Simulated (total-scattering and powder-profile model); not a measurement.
# How small crystallites broaden the lines of ScAlCO

ScAlCO in the hexagonal space group P6₃mc, with a = 3.241 Å and c = 10.172 Å (computed by DFT). The lines were simulated for neutrons of 1.5402 Å with everything equal but the crystallites: large ones, ones of 30 nm and 5 nm, and ones with a microstrain of 0.1 %. The left panel shows the shape that the simulation gives one line, without its neighbours; the right one shows the widths of all lines.

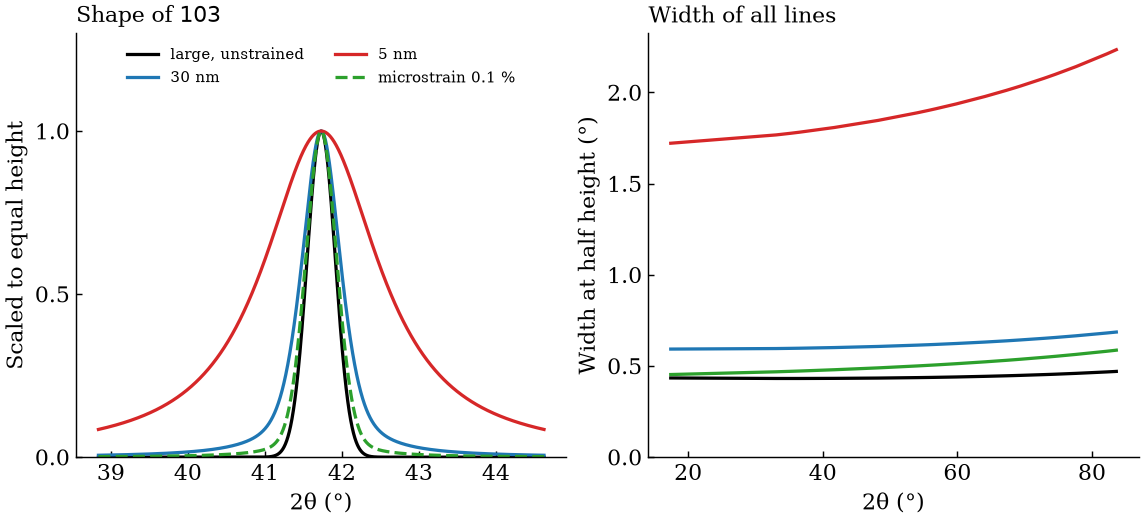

(103) at 41.7° is 0.432° wide for large, unstrained crystallites, which is the instrument's share, and 1.808° for crystallites of 5 nm. Scherrer's formula D = 0.9λ/(β cos θ), with the difference of 1.376° as β, gives 6.2 nm against the 5 nm put in; the two widths don't simply add, since the instrument's part is Gaussian and that of the size Lorentzian. Microstrain, a spread of the lattice constants, broadens lines by 4ε tan θ and so acts most at high angles (0.453° to 0.587° wide over this range at 0.1 %), while the size broadens them by 1/cos θ, nearly evenly at low angles. That difference tells the two apart. The structure is taken as given: this run doesn't tell whether it is the form that the compound takes at room conditions.
